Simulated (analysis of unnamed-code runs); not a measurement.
# Gap states of V_Sn in a monolayer of SnS

A Sn vacancy (V_Sn) in a single layer of SnS, cut from the Pnma crystal, in a cell of 36 atoms before the defect (LDA). None of the levels drawn is filled.

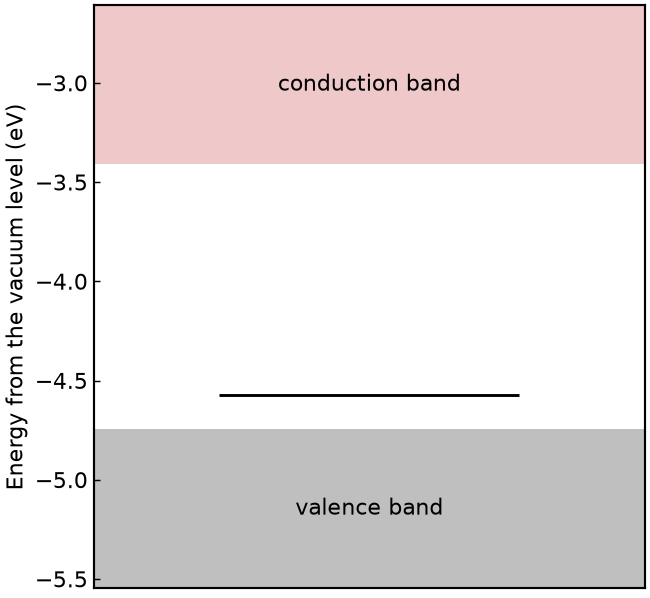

The host's gap runs from 4.75 to 3.41 eV below the vacuum, so it is 1.34 eV wide. Gaps by LDA fall short of measured ones as a rule, and spin–orbit coupling, left out here, shifts the band edges too. More than 0.15 eV from its edges the defect has no filled level, and one empty one, 0.17 eV above the valence edge. The neutral defect costs 0.95 eV under S-rich and 1.73 eV under Sn-rich conditions. A state with 2 μB lies only 0.04 eV higher, so which of them is lowest can hang on the functional. One more level (one empty) lies closer to the band edges and is left out, since in such a cell it can't be told from the host's. The layer was cut from the bulk crystal; whether it can stand alone isn't tested. These are one-particle levels of the neutral defect at the zone centre; they show where charge could go, not at which Fermi level the charge changes.

Values given without a source come from calculations.

Wall times in the study that this comes from, which may hold more runs than are used here (cutoff 420 eV), all on 1 × NVIDIA GB200 (shared by up to 2 runs) with 32 threads of Arm Neoverse V2, shared host:

| run | level | formula | atoms | k-mesh | wall time |
| --- | --- | --- | --- | --- | --- |
| cell relaxation | LDA | SnS | 4 | 8×8×1 | 5 s |
| SCF | LDA | SnS | 36 | 2×2×1 | 1.4 s |
| relaxation of atoms | LDA | SnS | 36 | 2×2×1 | 3.5 s |
| SCF and bands | LDA | SnS | 4 | 6×6×1 | 2.5 s |
| relaxation of atoms | LDA | Sn17S18 | 35 | 2×2×1 | 5.3 s |
| relaxation of atoms | LDA, spin-polarised | Sn17S18 | 35 | 2×2×1 | 14 s |
| SCF | LDA | Sn17S18 | 35 | 2×2×1 | 6.1 s |
| SCF | LDA, spin-polarised | Sn17S18 | 35 | 2×2×1 | 12 s |
